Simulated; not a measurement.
# Refractive index and extinction of Li₂PbSiS₄

Li₂PbSiS₄, tetragonal, space group I4̄2m (No. 121), with a = 6.462 Å and c = 7.733 Å. The run used PBE, for independent particles, on a mesh of 6 × 6 × 6 k-points, with Gaussian lines of 0.17 eV full width. The curves follow from the dielectric function for the field across the optic axis.

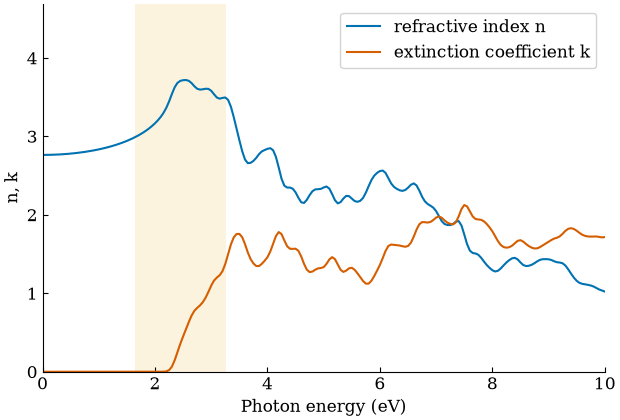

Far below the gap n is 2.76, and at 2 eV it has grown to 3.17. The smallest vertical gap on the mesh is 2.44 eV. n is largest at 2.5 eV, with 3.72. Visible light is shaded.

Weak waves in the curves can still stem from the k-mesh. The attraction between electron and hole is left out; it would move strength to lower energies. Local fields are left out too. PBE as a rule gives too small a gap, while the missing spin–orbit coupling, sizeable for Pb, as a rule widens it.

Unless a measurement is named, the values are calculated.

The run (SCF and optical response, PBE, Li2SiPbS4, 8 atoms, k-mesh 5×5×5, cutoff 420 eV, dense mesh 6×6×6) took 59 s on 4 threads of Arm Neoverse V2, shared host.
